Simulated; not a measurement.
# BH3 (singlet): wave-function methods side by side at distance B1–H2 = 3.988 Å, cc-pVDZ, part 2 of 2

Gaussian basis; cc-pVDZ, core rule «outside noble gas», up to 1 orbitals frozen.

## 12. CASSCF and MRCISD+Q, 6 electrons in 7 orbitals

in.yaml

```yaml
crystal:
  periodic: [false, false, false]
  atoms:
    - {symbol: B, position_ang: [-0.203582, -0.002483, 0.000044]}
    - {symbol: H, position_ang: [3.784122, 0.046156, -0.000818]}
    - {symbol: H, position_ang: [-0.812876, 1.023729, -0.002793]}
    - {symbol: H, position_ang: [-0.787663, -1.043252, 0.003139]}
basis:
  gaussian: {orbitals: cc-pVDZ}
correlation: {method: fic_mrcisd_q, electrons: outside_noble_gas, active_space: {window: {electrons: 6, orbitals: 7}, shells: [{species: B, l: s, shell: 2}, {species: B, l: p, shell: 2}, {species: H, l: s, shell: 1}]}}
```

Launch:

```bash
dft run in.yaml --threads 1 --pin off --events-out ev --progress --plain --max-ram 2393MiB
```

The log of the run (excerpt; [...] marks lines left out):

```text
Functional definition: HF
  name "HF"
  cite "Fock, Z. Phys. 61, 126 (1930) doi:10.1007/BF01340294"
  parent pbe
[...]
490 factors; integrals over basis functions are off by at most 1.4e-7 eV
[...]
mean field -710.25774072 eV, -26.1014905414 hartree, gradient 6.8e-7 eV, S^2 0.000000; 2 other end points of the search recorded, 0 dependent functions left out; unrestricted orbitals would lower it
reference -710.25774072 eV, -26.1014905414 hartree; 4, 4 occupied and 25, 25 virtual orbitals, 490 factors
state -715.24207244 eV, -26.2846613538 hartree
contracted CI cycle   1: correlation 0.00000000 eV, 0.0000000000 hartree, residual 9.41e0 eV
contracted CI cycle   2: correlation -1.39082627 eV, -0.0511119225 hartree, residual 2.03e0 eV
contracted CI cycle   3: correlation -1.45297186 eV, -0.0533957311 hartree, residual 4.29e-1 eV
contracted CI cycle   4: correlation -1.45576714 eV, -0.0534984556 hartree, residual 1.02e-1 eV
contracted CI cycle   5: correlation -1.45591331 eV, -0.0535038273 hartree, residual 2.37e-2 eV
contracted CI cycle   6: correlation -1.45592112 eV, -0.0535041142 hartree, residual 5.33e-3 eV
contracted CI cycle   7: correlation -1.45592149 eV, -0.0535041280 hartree, residual 1.19e-3 eV
state -715.24207244 eV, -26.2846613538 hartree; corrected -716.73912368 eV, -26.3396769720 hartree
Total energy: -716.73912368 eV, -26.3396769720 hartree
Checks for a lower state left out: starts, orbital_swaps
```

It took 0.66 s on 1 thread of Intel Xeon 6975P-C, shared host.

From the report: 321 determinants; active occupations 1.98, 1.98, 1.13, 0.87, 0.02, 0.02, 0.01.

## 13. CASSCF and NEVPT2, 6 electrons in 7 orbitals

in.yaml

```yaml
crystal:
  periodic: [false, false, false]
  atoms:
    - {symbol: B, position_ang: [-0.203582, -0.002483, 0.000044]}
    - {symbol: H, position_ang: [3.784122, 0.046156, -0.000818]}
    - {symbol: H, position_ang: [-0.812876, 1.023729, -0.002793]}
    - {symbol: H, position_ang: [-0.787663, -1.043252, 0.003139]}
basis:
  gaussian: {orbitals: cc-pVDZ}
correlation: {method: sc_nevpt2, electrons: outside_noble_gas, active_space: {window: {electrons: 6, orbitals: 7}, shells: [{species: B, l: s, shell: 2}, {species: B, l: p, shell: 2}, {species: H, l: s, shell: 1}]}}
```

The command is unchanged.

The log of the run:

```text
Functional definition: HF
  name "HF"
  cite "Fock, Z. Phys. 61, 126 (1930) doi:10.1007/BF01340294"
  parent pbe
  exchange = exact_x
  correlation = 0
490 factors; integrals over basis functions are off by at most 1.4e-7 eV
mean field evaluation 1: about -706.7544 eV, gradient 1.8e1 eV
mean field evaluation 2: about -706.7540 eV, gradient 1.8e1 eV
mean field evaluation 4: about -710.0849 eV, gradient 4.6e0 eV
mean field evaluation 8: about -710.2577 eV, gradient 4.4e-4 eV
mean field evaluation 16: about -708.8842 eV, gradient 4.1e-5 eV
mean field -710.25774072 eV, -26.1014905414 hartree, gradient 6.8e-7 eV, S^2 0.000000; 2 other end points of the search recorded, 0 dependent functions left out; unrestricted orbitals would lower it
reference -710.25774072 eV, -26.1014905414 hartree; 4, 4 occupied and 25, 25 virtual orbitals, 490 factors
state -715.24207244 eV, -26.2846613538 hartree
state -715.24207244 eV, -26.2846613538 hartree; corrected -716.31302543 eV, -26.3240181500 hartree
Total energy: -716.31302543 eV, -26.3240181500 hartree
Checks for a lower state left out: starts, orbital_swaps
```

It took 0.36 s on 1 thread of Intel Xeon 6975P-C, shared host.

From the report: 321 determinants; active occupations 1.98, 1.98, 1.13, 0.87, 0.02, 0.02, 0.01.

## 14. Full CI

Edit in.yaml of step 13 so:

```diff
@@ -9,2 +9,2 @@
   gaussian: {orbitals: cc-pVDZ}
-correlation: {method: sc_nevpt2, electrons: outside_noble_gas, active_space: {window: {electrons: 6, orbitals: 7}, shells: [{species: B, l: s, shell: 2}, {species: B, l: p, shell: 2}, {species: H, l: s, shell: 1}]}}
+correlation: {method: fci, electrons: outside_noble_gas}
```

Same command.

The log of the run (excerpt; [...] marks lines left out):

```text
Functional definition: HF
  name "HF"
  cite "Fock, Z. Phys. 61, 126 (1930) doi:10.1007/BF01340294"
  parent pbe
[...]
490 factors; integrals over basis functions are off by at most 1.4e-7 eV
[...]
mean field -710.25774072 eV, -26.1014905414 hartree, gradient 6.8e-7 eV, S^2 0.000000; 2 other end points of the search recorded, 0 dependent functions left out; unrestricted orbitals would lower it
[...]
determinant -710.25774072 eV, -26.1014905414 hartree, with singles and doubles -715.58789868 eV, -26.2973702336 hartree
determinant -708.88419935 eV, -26.0510138271 hartree, with singles and doubles -714.93953446 eV, -26.2735432881 hartree
unrestricted determinant -714.33859290 eV, -26.2514590931 hartree, S^2 0.9991
1 core orbitals not correlated: weight in the atoms' cores, before any rotation towards them, 1.000 or more for the frozen orbitals, at most 0.000 for the correlated occupied ones
reference -710.25774072 eV, -26.1014905414 hartree; 3, 3 occupied and 25, 25 virtual orbitals, 490 factors
state -716.73898406 eV, -26.3396718410 hartree
Total energy: -716.73898406 eV, -26.3396718410 hartree
```

Run time: 6 s. Hardware: 1 thread of Intel Xeon 6975P-C, shared host; peak memory 0.33 GiB.

From the report: 2,701,046 determinants, symmetry A1.

## 15. How many determinants matter

Natural occupations of the FCI state about the gap (report; correlated orbitals 1 to 10): 1.958, 1.956, 1.126, 0.863, 0.019, 0.018, 0.018, 0.008, 0.008, 0.007. The count of effectively unpaired electrons, Σ n²(2 − n)², is 1.95; a single determinant of this spin has 0.

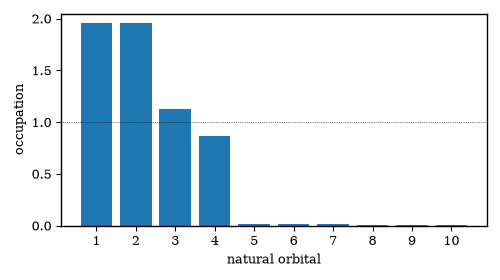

Natural occupations of the FCI state.

## 16. The ladder

The yardstick is full CI for this spin, exact in this basis with these frozen cores. Rows without a time come out of other runs: HF, MP2 and CCSD of CCSD(T), CCSDT of CCSDT(Q), CASSCF and MRCISD of the multireference runs.

Differences are taken before rounding.

```
          method  energy from the lowest RHF (kcal/mol)  from FCI (kcal/mol)    time
             RHF                                   0.00              +149.46        
             UHF                                 -94.11               +55.35        
            RMP2                                 -94.80               +54.66        
            UMP2                                -135.75               +13.71        
            CISD                                -123.75               +25.71  0.33 s
           RCCSD                                -141.12                +8.34        
           UCCSD                                -148.19                +1.28        
        RCCSD(T)                                -156.00                -6.54  0.33 s
        UCCSD(T)                                -148.93                +0.54  0.48 s
         BCCD(T)                                -151.57                -2.11  0.42 s
          RCCSDT                                -149.17                +0.29        
          UCCSDT                                -149.28                +0.18        
       RCCSDT(Q)                                -149.68                -0.22  0.96 s
       UCCSDT(Q)                                -149.36                +0.10   2.5 s
         RCCSDTQ                                -149.46                 0.00    10 s
     CASSCF pair                                 -93.71               +55.76        
     NEVPT2 pair                                -135.93               +13.53  0.12 s
     MRCISD pair                                -147.36                +2.10        
   MRCISD+Q pair                                -149.92                -0.46  0.18 s
  CASSCF valence                                -114.94               +34.52        
  NEVPT2 valence                                -139.64                +9.82  0.36 s
  MRCISD valence                                -148.52                +0.95        
MRCISD+Q valence                                -149.46                 0.00  0.66 s
             FCI                                -149.46                    0     6 s
```

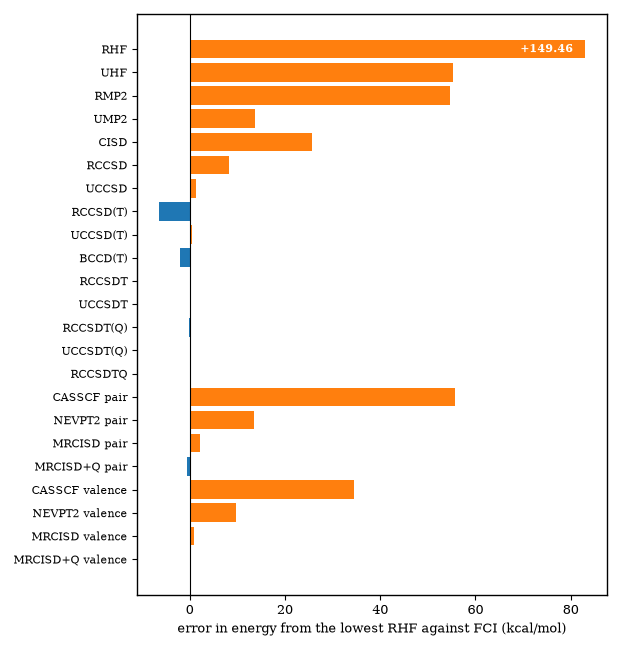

Error of each method against FCI. Bars with a number in them are cut short.

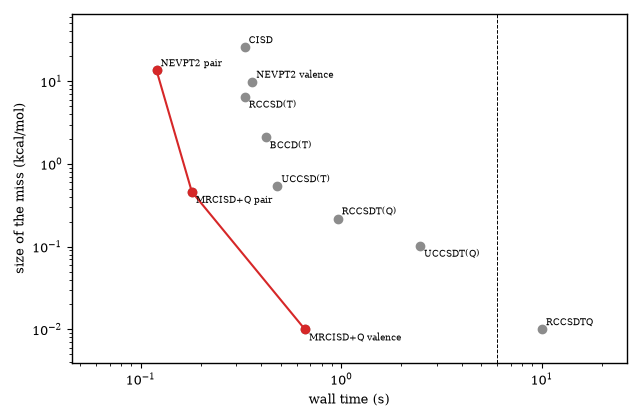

Accuracy for the time spent; red marks the levels that beat every quicker one drawn (of those quicker than the yardstick), and the dashed line is the time of FCI. Misses under 0.01 kcal/mol are drawn at that value. Times are from a shared host. Runs this short are mostly start-up, so their order is noise.

The program flags RCCSD(T), BCCD(T), RCCSDT(Q), RCCSDTQ as in doubt (see the logs), so those rows may rest on another solution; read them beside their warnings.

## 17. What came out

What follows sums up all 2 parts.

| quantity | value |
| --- | --- |
| FCI below the RHF energy | -6.4812 eV |
| RMP2 from FCI | +54.66 kcal/mol |
| UMP2 from FCI | +13.71 kcal/mol |
| RCCSD from FCI | +8.34 kcal/mol |
| RCCSD(T) from FCI | -6.54 kcal/mol |
| UCCSD(T) from FCI | +0.54 kcal/mol |
| RCCSDT(Q) from FCI | -0.22 kcal/mol |
| UCCSDT(Q) from FCI | +0.10 kcal/mol |
| NEVPT2 pair from FCI | +13.53 kcal/mol |
| MRCISD+Q pair from FCI | -0.46 kcal/mol |
| NEVPT2 valence from FCI | +9.82 kcal/mol |
| levels within 1 kcal/mol (43 meV) | UCCSD(T), RCCSDT, UCCSDT, RCCSDT(Q), UCCSDT(Q), RCCSDTQ, MRCISD+Q pair, MRCISD valence, MRCISD+Q valence |
| T1 diagnostic | 0.116 |
| effectively unpaired electrons | 1.95 |

**Reading.** RCCSD(T) lands -6.54 kcal/mol from the yardstick (4.4 % of the correlation energy). CCSD(T) misses by -6.54 kcal/mol on the restricted determinant and by +0.54 kcal/mol on the unrestricted one; the two need not hold the same state or core. RCCSD(T), BCCD(T), RCCSDT(Q), MRCISD+Q pair fall below full CI, which methods that aren't variational can do. The occupations show strong static correlation (2.0 unpaired electrons where one determinant has 0). Of the multireference levels listed MRCISD+Q valence comes nearest in total energy (0.00 kcal/mol), which doesn't show that its space is the better one. These misses are within one basis, not against nature.
